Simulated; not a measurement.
## Charge state +1 of Ag_C in C (Fd-3m)

One charge state (+1) of a substitutional impurity in C (Fd-3m), run in a cell of 128 host atoms with 1 C taken out and 1 Ag put in.

Program: an electronic-structure code. Level of theory: plane-wave PAW DFT, PBEsol; relaxation and single points of a defect supercell at fixed charge in a uniform background. Results are calculated unless marked as measured.

**1. The structure**

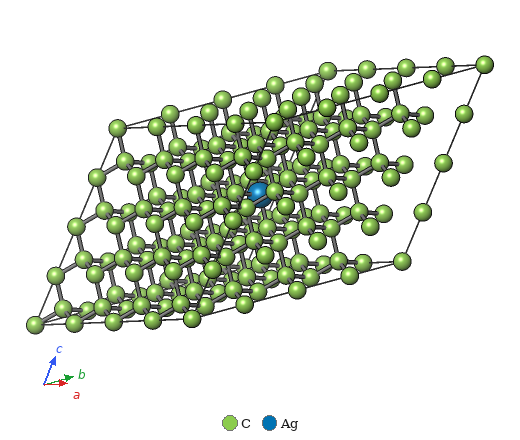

The starting structure, seen from a free direction (carbon green, silver blue). Bonds to atoms that aren't drawn are left out. Some periodic images of atoms are drawn too.

The cell holds 128 atoms: 127 C and 1 Ag. Cell: a = 10.052 Å, b = 10.052 Å, c = 10.052 Å, α = 60.0°, β = 60.0°, γ = 60.0°. It derives from C (space group Fd-3m). Nearest the centre at fractional (0.500, 0.500, 0.500): Ag85 at 0.00 Å, C86 at 1.54 Å, C54 at 1.54 Å, C78 at 1.54 Å, C84 at 1.54 Å, C53 at 2.51 Å, C55 at 2.51 Å, C83 at 2.51 Å. The cell carries charge +1.

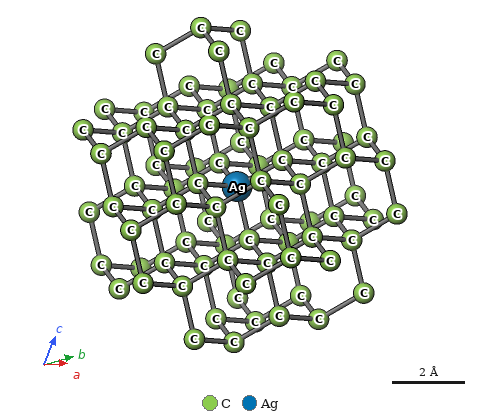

The atoms within 5 Å of the centre.

Screening for the image-charge correction: ε∞ = 5.87, ε0 = 5.87, from a response run on this crystal (DFPT, PBEsol) at that run's own cell.

The cell's shortest repeat is 10.1 Å.

Spin is on, and the cell's moment is fixed at 2 μB.

**2. Relaxing the atoms, PBEsol**

Each atom starts 0.05 Å or so off its site in a random direction: a symmetric start keeps its symmetry, and would miss off-centre moves and Jahn–Teller distortions. Forces are taken at one point at (¼, ¼, ¼). The cell holds 1 electron fewer than the neutral one, with a uniform background that keeps it neutral on the whole. The moment is locked at 2 μB to get this spin state; other moments, where tried, are runs of their own.

Contents of qp1_M2.relax/input.yaml:

```yaml
crystal:
  lattice:
    - [0.0, 7.10752372, 7.10752372]
    - [7.10752372, 0.0, 7.10752372]
    - [7.10752372, 7.10752372, 0.0]
  atoms:
    - { symbol: C, position: [0.0, 0.0, 0.0] }
    - { symbol: C, position: [0.0625, 0.0625, 0.0625] }
[... 19 atom lines left out ...]
    - { symbol: C, position: [0.0625, 0.5625, 0.5625] }
[... 1 atom line left out ...]
    - { symbol: C, position: [0.0625, 0.5625, 0.8125] }
[... 21 atom lines left out ...]
    - { symbol: C, position: [0.3125, 0.3125, 0.5625] }
    - { symbol: C, position: [0.25, 0.25, 0.75] }
    - { symbol: C, position: [0.3125, 0.3125, 0.8125] }
[... 3 atom lines left out ...]
    - { symbol: C, position: [0.3125, 0.5625, 0.3125] }
    - { symbol: C, position: [0.25, 0.5, 0.5] }
    - { symbol: C, position: [0.3125, 0.5625, 0.5625] }
    - { symbol: C, position: [0.25, 0.5, 0.75] }
    - { symbol: C, position: [0.3125, 0.5625, 0.8125] }
[... 2 atom lines left out ...]
    - { symbol: C, position: [0.25, 0.75, 0.25] }
    - { symbol: C, position: [0.3125, 0.8125, 0.3125] }
    - { symbol: C, position: [0.25, 0.75, 0.5] }
    - { symbol: C, position: [0.3125, 0.8125, 0.5625] }
    - { symbol: C, position: [0.25, 0.75, 0.75] }
[... 6 atom lines left out ...]
    - { symbol: C, position: [0.5625, 0.0625, 0.5625] }
[... 1 atom line left out ...]
    - { symbol: C, position: [0.5625, 0.0625, 0.8125] }
[... 3 atom lines left out ...]
    - { symbol: C, position: [0.5625, 0.3125, 0.3125] }
    - { symbol: C, position: [0.5, 0.25, 0.5] }
    - { symbol: C, position: [0.5625, 0.3125, 0.5625] }
    - { symbol: C, position: [0.5, 0.25, 0.75] }
    - { symbol: C, position: [0.5625, 0.3125, 0.8125] }
[... 1 atom line left out ...]
    - { symbol: C, position: [0.5625, 0.5625, 0.0625] }
    - { symbol: C, position: [0.5, 0.5, 0.25] }
    - { symbol: C, position: [0.5625, 0.5625, 0.3125] }
    - { symbol: Ag, position: [0.5, 0.5, 0.5] }
    - { symbol: C, position: [0.5625, 0.5625, 0.5625] }
    - { symbol: C, position: [0.5, 0.5, 0.75] }
    - { symbol: C, position: [0.5625, 0.5625, 0.8125] }
[... 1 atom line left out ...]
    - { symbol: C, position: [0.5625, 0.8125, 0.0625] }
    - { symbol: C, position: [0.5, 0.75, 0.25] }
    - { symbol: C, position: [0.5625, 0.8125, 0.3125] }
    - { symbol: C, position: [0.5, 0.75, 0.5] }
    - { symbol: C, position: [0.5625, 0.8125, 0.5625] }
[... 7 atom lines left out ...]
    - { symbol: C, position: [0.8125, 0.0625, 0.5625] }
[... 4 atom lines left out ...]
    - { symbol: C, position: [0.75, 0.25, 0.25] }
    - { symbol: C, position: [0.8125, 0.3125, 0.3125] }
    - { symbol: C, position: [0.75, 0.25, 0.5] }
    - { symbol: C, position: [0.8125, 0.3125, 0.5625] }
    - { symbol: C, position: [0.75, 0.25, 0.75] }
[... 2 atom lines left out ...]
    - { symbol: C, position: [0.8125, 0.5625, 0.0625] }
    - { symbol: C, position: [0.75, 0.5, 0.25] }
    - { symbol: C, position: [0.8125, 0.5625, 0.3125] }
    - { symbol: C, position: [0.75, 0.5, 0.5] }
[... 5 atom lines left out ...]
    - { symbol: C, position: [0.75, 0.75, 0.25] }
[... 4 atom lines left out ...]
    - { symbol: C, position: [0.8125, 0.8125, 0.8125] }
  host:
    repeats: [4, 4, 4]
    atoms:
      - { symbol: C, position: [0.0, 0.0, 0.0] }
      - { symbol: C, position: [0.25, 0.25, 0.25] }
total_charge: 1
basis:
  ecutwfc: 420
  xc_grid: 2
hamiltonian:
  xc: pbesol
  pseudopotentials: { kind: paw, paw: { folder: soft_1 }, xc_functional: pbe }
kpoints:
  mp_grid: { grid: [1, 1, 1], shift: [0.25, 0.25, 0.25] }
magnetization:
  spin_polarized: true
  initial_magnetization: 2
  spin_locking: { lock_magnetization: hard }
scf:
  occupations: { method: fixed }
  max_iter: 80
output:
  forces: true
  charged_corrections:
    epsilon: 5.87
    static_epsilon: 5.87
    defect_position: [0.5, 0.5, 0.5]
relax:
  f_tol: 0.02
  max_steps: 80
  random_displacement: { amplitude: 0.05, seed: 3629 }
checkpoint:
  write: "../qp1_M2.relax.run"
  compress: false
  write_wavefunctions: true
  write_every: 100000
```

Launch:

```sh
$ dft run input.yaml --threads 4 --pin off --max-ram 7536MiB --backend cpu --events-out ev --progress --plain --runs-dir out
```

Numbers of over 12 decimals in the logs are rounded to 6 here.

Log:

```text
[... repeated set-up lines and file paths are left out, and long positions are rounded to six places ...]
Engine: dft, aarch64-unknown-linux-gnu
Pseudopotentials: kind: paw
Pseudopotential: C, paw, valence charge 4, recommended cutoff 420 eV (normal), soft_1/C.paw
Pseudopotential: Ag, paw, valence charge 19, recommended cutoff 420 eV (normal), soft_1/Ag.paw
Functional definition: PBEsol
  exchange = pbesol_x
  correlation = pbesol_c
Crystal: 128 atoms, lattice volume = 718.100 Å³
Basis set: ecut = 420 eV, 14163 PW (Γ), exchange–correlation on 144×144×144 points (8 copies of the dense FFT grid, shifted against one another)
Bands: 392, of which v1, the nominal top of the filled ones, is band 263 counted from 1 (262 counted from 0)
Symmetry: 1 space group operations
k-points: 1
Non-local potential: C, projectors of the file, l = 0: 2, l = 1: 2, l = 2: 1
Non-local potential: Ag, projectors of the file, l = 0: 3, l = 1: 2, l = 2: 2, l = 3: 1
PAW form: soft (Blöchl's): semilocal exchange-correlation on the pseudo side does not see the compensation charge
PAW frozen core: C, regenerated for the run's functional, and the local potential with it (the file was generated under x = pbe(κ = 0.804, μ = 0.219515), c = pbe(β = 0.066725))
PAW frozen core: Ag, regenerated for the run's functional, and the local potential with it (the file was generated under x = pbe(κ = 0.804, μ = 0.219515), c = pbe(β = 0.066725))
PAW one-centre angular grid: C, 110 points (default); XC on 64 Gauss nodes
PAW one-centre angular grid: Ag, 590 points (default); XC on 64 Gauss nodes
Initial density: superposition of atomic densities (chi_scale 0.1, normalization cell, long waves kept (reshape's long-wave potential 0.33 eV rms))
Starting moments: Σ|m| = 2 μB on 128 of 128 sites
Initial wavefunctions: pseudopotential atomic-orbital guess
Functional: x = pbesol(κ = 0.804, μ = 0.123457), c = pbesol(β = 0.046)
SCF iter   1: F=—  HF=-38865.155092 eV  |F-HF|=—  |Δ(HF+E_count)|=         —  Δρ=7.20e-2 (↑7.20e-2 ↓7.13e-2)  dr2=1.07e2  dr2_m=3.14e-1  M=2.000 μB ∫|m|=2.003 μB  β_m=0.30  ethr=3.10e-3  ⟨swp⟩=4.0  Hψ=2644  notcnv=0  defer=244
preconditioner: auto → Resta (q_TF=auto, 2.590 Å⁻¹)  ε∞=4.4  [insulator: Δε(μ)=0.209 eV  Ē_g=17.228 eV  n_scr=180 (ndim 8)  ℏωp=31.5 eV  f_vac=0.000  ε∞_Penn≈4.4]
spin=Collinear: Resta preconditioning applied to the charge; magnetization (m = ρ↑ − ρ↓) channel mixes plain (no charge-response kernel on spin).
SCF iter   2: F=—  HF=-38845.753458 eV  |F-HF|=—  |Δ(HF+E_count)|=    1.94e1  Δρ=5.18e-2 (↑5.18e-2 ↓5.13e-2)  dr2=5.51e1  dr2_m=1.50e-1  M=2.000 μB ∫|m|=2.005 μB  β_m=0.65  ethr=3.10e-3  ⟨swp⟩=3.0  Hψ=1329  notcnv=0  defer=247
SCF iter   3: F=—  HF=-38824.638710 eV  |F-HF|=—  |Δ(HF+E_count)|=    2.11e1  Δρ=5.84e-3 (↑5.84e-3 ↓4.57e-3)  dr2=5.28e-1  dr2_m=1.54e-2  M=2.000 μB ∫|m|=2.095 μB  β_m=0.66  ethr=3.10e-3  ⟨swp⟩=3.0  Hψ=1081  notcnv=0  defer=250
SCF iter   4: F=—  HF=-38824.708682 eV  |F-HF|=—  |Δ(HF+E_count)|=   7.00e-2  Δρ=4.80e-3 (↑4.80e-3 ↓2.12e-3)  dr2=2.80e-1  dr2_m=2.55e-2  M=2.000 μB ∫|m|=2.055 μB  β_m=0.63  ethr=1.00e-4  ⟨swp⟩=3.0  Hψ=1332  notcnv=0  defer=254
SCF iter   5: F=—  HF=-38824.718124 eV  |F-HF|=—  |Δ(HF+E_count)|=   9.44e-3  Δρ=2.04e-3 (↑2.04e-3 ↓1.14e-3)  dr2=5.32e-2  dr2_m=3.85e-3  M=2.000 μB ∫|m|=2.059 μB  β_m=0.61  ethr=5.32e-5  ⟨swp⟩=3.0  Hψ=909  notcnv=0  defer=254
SCF iter   6: F=—  HF=-38824.724631 eV  |F-HF|=—  |Δ(HF+E_count)|=   6.51e-3  Δρ=6.08e-4 (↑6.08e-4 ↓4.34e-4)  dr2=4.44e-3  dr2_m=2.79e-4  M=2.000 μB ∫|m|=2.059 μB  β_m=0.65  ethr=1.01e-5  ⟨swp⟩=3.0  Hψ=1010  notcnv=0  defer=254
SCF iter   7: F=—  HF=-38824.725716 eV  |F-HF|=—  |Δ(HF+E_count)|=   1.08e-3  Δρ=1.53e-4 (↑1.53e-4 ↓1.16e-4)  dr2=2.77e-4  dr2_m=2.91e-5  M=2.000 μB ∫|m|=2.060 μB  β_m=0.72  ethr=8.45e-7  ⟨swp⟩=2.0  Hψ=1311  notcnv=0  defer=254
SCF iter   8: F=—  HF=-38824.725877 eV  |F-HF|=—  |Δ(HF+E_count)|=   1.62e-4  Δρ=4.09e-5 (↑4.09e-5 ↓2.71e-5)  dr2=1.71e-5  dr2_m=2.37e-6  M=2.000 μB ∫|m|=2.061 μB  β_m=0.75  ethr=5.26e-8  ⟨swp⟩=2.0  Hψ=1063  notcnv=0  defer=254
SCF iter   9: F=—  HF=-38824.725885 eV  |F-HF|=—  |Δ(HF+E_count)|=   7.61e-6  Δρ=1.12e-5 (↑1.12e-5 ↓7.65e-6)  dr2=1.23e-6  dr2_m=2.46e-7  M=2.000 μB ∫|m|=2.061 μB  β_m=0.80  ethr=1.90e-9  ⟨swp⟩=3.5  Hψ=1846  notcnv=0
SCF iter  10: F=-38824.725885 eV  HF=-38824.725885 eV  |F-HF|=8.66e-8  |Δ(HF+E_count)|=   3.70e-7  Δρ=4.06e-6 (↑4.06e-6 ↓1.89e-6)  dr2=1.58e-7  dr2_m=3.38e-8  M=2.000 μB ∫|m|=2.061 μB  ethr=2.34e-10  ⟨swp⟩=2.5  Hψ=1320  notcnv=0
SCF 1 converged in 10 iterations: F = -38824.725885 eV  dr2 = 1.58e-7
  greatest PAW one-centre occupation: 1.001 electrons in one spin orbital (limit 2), on the Ag atom at site 84 (counted from 0), in its partial waves of l = 1
relax step   1: F+E_penalty+E_count = -38824.72588513 eV  Δ(F+E_penalty+E_count) = +0.000e0 eV  max|allowed force component| = 1.966e1 eV/Å  Δτ_max = 0.0000 Å  (10 SCF iters, dr2 threshold 1.00e-5 eV, accepted)
[... the SCF cycles and remarks between the steps are left out from here to the last step ...]
relax step   2: F+E_penalty+E_count = -38841.77662361 eV  Δ(F+E_penalty+E_count) = -1.705e1 eV  max|allowed force component| = 7.192e0 eV/Å  Δτ_max = 0.1939 Å  (8 SCF iters, dr2 threshold 1.00e-4 eV, accepted)
relax step   3: F+E_penalty+E_count = -38846.38193619 eV  Δ(F+E_penalty+E_count) = -4.605e0 eV  max|allowed force component| = 9.361e-1 eV/Å  Δτ_max = 0.1685 Å  (8 SCF iters, dr2 threshold 1.00e-4 eV, accepted)
relax step   4: F+E_penalty+E_count = -38846.38496263 eV  Δ(F+E_penalty+E_count) = -3.026e-3 eV  max|allowed force component| = 5.122e-1 eV/Å  Δτ_max = 0.0681 Å  (13 SCF iters, dr2 threshold 5.48e-5 eV, accepted)
relax step   5: F+E_penalty+E_count = -38845.66307121 eV  Δ(F+E_penalty+E_count) = +7.219e-1 eV  max|allowed force component| = 2.491e0 eV/Å  Δτ_max = 0.2000 Å  (7 SCF iters, dr2 threshold 1.64e-5 eV, rejected (line search))
relax step   6: F+E_penalty+E_count = -38846.45956020 eV  Δ(F+E_penalty+E_count) = -7.460e-2 eV  max|allowed force component| = 3.260e-1 eV/Å  Δτ_max = 0.0304 Å  (11 SCF iters, accepted)
relax step   7: F+E_penalty+E_count = -38846.49381344 eV  Δ(F+E_penalty+E_count) = -3.425e-2 eV  max|allowed force component| = 1.531e-1 eV/Å  Δτ_max = 0.0260 Å  (8 SCF iters, dr2 threshold 3.18e-5 eV, accepted)
relax step   8: F+E_penalty+E_count = -38846.19977917 eV  Δ(F+E_penalty+E_count) = +2.940e-1 eV  max|allowed force component| = 1.693e0 eV/Å  Δτ_max = 0.1128 Å  (8 SCF iters, dr2 threshold 5.16e-6 eV, rejected (line search))
relax step   9: F+E_penalty+E_count = -38846.49915760 eV  Δ(F+E_penalty+E_count) = -5.344e-3 eV  max|allowed force component| = 3.484e-2 eV/Å  Δτ_max = 0.0144 Å  (11 SCF iters, accepted)
relax step  10: F+E_penalty+E_count = -38846.49928542 eV  Δ(F+E_penalty+E_count) = -1.278e-4 eV  max|allowed force component| = 3.070e-2 eV/Å  Δτ_max = 0.0020 Å  (8 SCF iters, accepted)
relax step  11: F+E_penalty+E_count = -38846.49935303 eV  Δ(F+E_penalty+E_count) = -6.761e-5 eV  max|allowed force component| = 1.931e-2 eV/Å  Δτ_max = 0.0012 Å  (7 SCF iters, accepted)
SCF iter   1: F=—  HF=-38846.500249 eV  |F-HF|=—  |Δ(HF+E_count)|=         —  Δρ=4.54e-4 (↑4.54e-4 ↓7.80e-5)  dr2=2.48e-3  dr2_m=3.26e-4  M=2.000 μB ∫|m|=2.153 μB  β_m=0.30  ethr=4.02e-6  ⟨swp⟩=4.0  Hψ=958  notcnv=0  defer=254
SCF iter   2: F=—  HF=-38846.500116 eV  |F-HF|=—  |Δ(HF+E_count)|=   1.33e-4  Δρ=8.22e-5 (↑7.57e-5 ↓8.22e-5)  dr2=2.06e-4  dr2_m=5.11e-6  M=2.000 μB ∫|m|=2.153 μB  β_m=0.28  ethr=4.71e-7  ⟨swp⟩=2.0  Hψ=821  notcnv=0  defer=243
SCF iter   3: F=—  HF=-38846.500062 eV  |F-HF|=—  |Δ(HF+E_count)|=   5.38e-5  Δρ=9.84e-5 (↑9.84e-5 ↓5.21e-5)  dr2=5.69e-5  dr2_m=2.16e-5  M=2.000 μB ∫|m|=2.153 μB  β_m=0.56  ethr=3.92e-8  ⟨swp⟩=2.0  Hψ=816  notcnv=0  defer=242
SCF iter   4: F=—  HF=-38846.499411 eV  |F-HF|=—  |Δ(HF+E_count)|=   6.51e-4  Δρ=4.41e-5 (↑4.41e-5 ↓2.29e-5)  dr2=9.57e-6  dr2_m=5.01e-6  M=2.000 μB ∫|m|=2.153 μB  β_m=0.63  ethr=1.08e-8  ⟨swp⟩=2.0  Hψ=940  notcnv=0  defer=242
SCF iter   5: F=—  HF=-38846.499413 eV  |F-HF|=—  |Δ(HF+E_count)|=   2.42e-6  Δρ=2.17e-5 (↑2.17e-5 ↓7.38e-6)  dr2=2.81e-6  dr2_m=1.18e-6  M=2.000 μB ∫|m|=2.153 μB  β_m=0.81  ethr=1.82e-9  ⟨swp⟩=2.5  Hψ=1069  notcnv=0  defer=242
SCF iter   6: F=—  HF=-38846.499414 eV  |F-HF|=—  |Δ(HF+E_count)|=   6.24e-7  Δρ=9.98e-6 (↑9.98e-6 ↓1.96e-6)  dr2=1.45e-6  dr2_m=1.57e-7  M=2.000 μB ∫|m|=2.153 μB  β_m=0.75  ethr=5.35e-10  ⟨swp⟩=2.0  Hψ=1067  notcnv=0  defer=242
iter 7 did not close the SCF: its close was put off for a magnetic moment that had not settled (scf_convergence_deferred on its scf_iter line)
SCF iter   7: F=-38846.499414 eV  HF=-38846.499414 eV  |F-HF|=8.30e-8  |Δ(HF+E_count)|=   1.09e-7  Δρ=1.99e-6 (↑1.99e-6 ↓9.40e-7)  dr2=9.54e-8  dr2_m=3.74e-9  M=2.000 μB ∫|m|=2.153 μB  β_m=0.81  ethr=1.90e-11  ⟨swp⟩=3.0  Hψ=2103  notcnv=0
SCF iter   8: F=-38846.499414 eV  HF=-38846.499414 eV  |F-HF|=2.47e-10  |Δ(HF+E_count)|=   8.93e-9  Δρ=2.61e-7 (↑2.61e-7 ↓1.80e-7)  dr2=5.84e-10  dr2_m=1.58e-10  M=2.000 μB ∫|m|=2.153 μB  ethr=1.81e-11  ⟨swp⟩=2.0  Hψ=1906  notcnv=0
SCF 12 converged in 8 iterations: F = -38846.499414 eV  dr2 = 5.84e-10
relax step  12: F+E_penalty+E_count = -38846.49941400 eV  Δ(F+E_penalty+E_count) = -6.096e-5 eV  max|allowed force component| = 9.102e-3 eV/Å  Δτ_max = 0.0027 Å  (8 SCF iters, accepted)
NSCF: frozen V_eff on 1 k-points
the band table was solved once a step of the walk had ended and its energy, with any forces and stress, was formed, with the checks that follow a solve (3518 applications of the Hamiltonian). They found nothing against the state; [...]
SCF converged after 8 iterations
Stability checked in part: among states of this total moment the steps that led to this state did not find it unstable. No probe was made; neither looks for a lower state of another moment (fixed_total_moment; see scf.lower_state_search)
Magnetization: 2.0000 μB (264.0000 up, 262.0000 down)
Absolute magnetization: 2.1584 μB (∫|ρ↑−ρ↓|, with the PAW one-centre terms)
Spin contamination: 0.0056 ħ² per cell (⟨S²⟩ above its minimum at these occupations)
Per-site moments (μB) at R_I (Å): [(-0.000111487, 0.634057), (0.000595392, 0.633806), (-6.748242255946451e-5, 0.633593), [... 125 left out ...]
Free energy (F): -38846.499414 eV
Harris-Foulkes:  -38846.499414 eV  (|F-HF|=2.47e-10)
Internal energy: -38846.499414 eV  (E = F + TS)
E sigma→0 (E₀):  -38846.499414 eV
Fermi energy:    15.325805 (↑ 15.325805, ↓ 13.519937) eV
--- Per-component energies (eV) ---
  E_band       = 2091.614770
  E_kinetic    = 11931.893938
  E_local      = -10029.664141  (includes V_loc(G=0)·N_el)
  E_nonlocal   = 2956.595297
  E_hartree    = 3200.525560
  E_xc         = -6187.539108
  E_vxc        = -7671.168339  (∫ρ·V_xc dr)
  E_paw        = -16093.751985  (= ΣΔE_a)
  E_vpaw       = -1497.095397  (= ΣTr[D̂ρ^β])
  E_aug_tail   = 0.002964  (compensation charges beyond the density's cutoff)
  E_ewald      = -24627.564441
  E_core_change = 3.002502  (= ΣΔE_core)
  E_smearing   = -0.000000  (= −TS)
  E_closure    = 0.000000  (closes the sum)
  E_deformation_potential = 22.170011  (in the stress; not in F)
  Σ components = -38846.499414   (vs F -38846.499414, Δ=0.00e0)
--- Forces (eV/Å), atoms counted from 1 ---
  atom   1  C      0.00017012    -0.00027835    -0.00012335
  atom   2  C      0.00012968    -0.00001723    -0.00007501
  [... 50 atoms left out ...]
  atom  53  C      0.00000235     0.00062377     0.00082959
  atom  54  C     -0.00008009    -0.00069763     0.00300478
  atom  55  C      0.00001995    -0.00097600    -0.00038051
  [... 5 atoms left out ...]
  atom  61  C     -0.00000274    -0.00038974    -0.00108363
  [... 16 atoms left out ...]
  atom  78  C     -0.00696914    -0.00123758     0.00344234
  atom  79  C      0.00298468    -0.00172049     0.00070980
  [... 4 atoms left out ...]
  atom  84  C     -0.00062034     0.00261093    -0.00910215
  atom  85  Ag     0.00293413    -0.00191966    -0.00068439
  atom  86  C      0.00406845     0.00186340     0.00342724
  atom  87  C      0.00024313    -0.00002356    -0.00024042
  [... 41 atoms left out ...]
  max |Σ_I F_I| component: 4.46e-6 eV/Å
--- Charged-cell corrections in eV (Makov–Payne, q = +1.000 e, ε = 5.870) ---
  F (periodic)     = -38846.499414  (uncorrected; the corrections below are reported, never added to it)
  E_corr1          = +0.395605  (monopole, q²α_M/2εL)
  F Makov-Payne    = -38846.103809  (F + E_corr1; no measured alignment; for a localised charge, not one spread in a band: unchecked)
  no potential alignment in this run, which stands beside a crystal: run the host's input off dft write-host-input, and read the two finished runs by dft place-levels (neither reads a slab, a wire or a sheet, whose cell leaves a vacuum)
--- Band table (eV) ---
  k-point 0 ↑: bands = ["-79.8630", "-43.5109", "-43.4301", "-43.3671", [... 384 left out ...] "24.7855", "24.8026", "24.8216", "24.8444"]
  k-point 0 ↓: bands = ["-79.6691", "-43.3853", "-43.2306", "-43.1181", [... 384 left out ...] "24.8106", "24.8226", "24.8618", "24.8626"]
--- Relaxed structure (12 steps of the walk, 10 accepted, 0 SCFs on fresh bases) ---
  F+E_penalty+E_count = -38846.49941400 eV   max|allowed force component| = 9.102e-3 eV/Å
  atoms:
    - { symbol: C, position: [5.097264318176558e-5, 5.520352953926562e-5, -2.4760007125096066e-5] }
    - { symbol: C, position: [0.062486, 0.062608, 0.062527] }
    [... 50 atoms left out ...]
    - { symbol: C, position: [0.245400, 0.500320, 0.500253] }
    - { symbol: C, position: [0.276013, 0.573799, 0.573783] }
    - { symbol: C, position: [0.247376, 0.499720, 0.752448] }
    [... 5 atoms left out ...]
    - { symbol: C, position: [0.247397, 0.752499, 0.499650] }
    [... 16 atoms left out ...]
    - { symbol: C, position: [0.574158, 0.268815, 0.579430] }
    - { symbol: C, position: [0.500847, 0.242691, 0.755657] }
    [... 4 atoms left out ...]
    - { symbol: C, position: [0.574248, 0.579523, 0.268611] }
    - { symbol: Ag, position: [0.506548, 0.498142, 0.497958] }
    - { symbol: C, position: [0.577438, 0.577816, 0.577750] }
    - { symbol: C, position: [0.501706, 0.501009, 0.754293] }
    [... 41 atoms left out ...]
```

It took 8.4 min on 4 threads of Arm Neoverse V1, shared host; peak memory 3.4 GiB; 33 min of CPU time.

[end of part 1 of 2]

[Logs are printed without paths, hosts, clocks, repeated set-up lines and the standing remarks that a program may print on its own settings, such as how far it seeks lower states.]

[Hosts, paths, dates, database ids (printed as entryN), source tags and the programs' standing remarks are cut or masked in the printed files.]

[A defect's name tells the site on which it was built; relaxed atoms can leave that site.]

[For some hosts the program warned that the k-mesh of the response run may be too coarse for force constants and the static dielectric constant; such warnings are not shown here.]
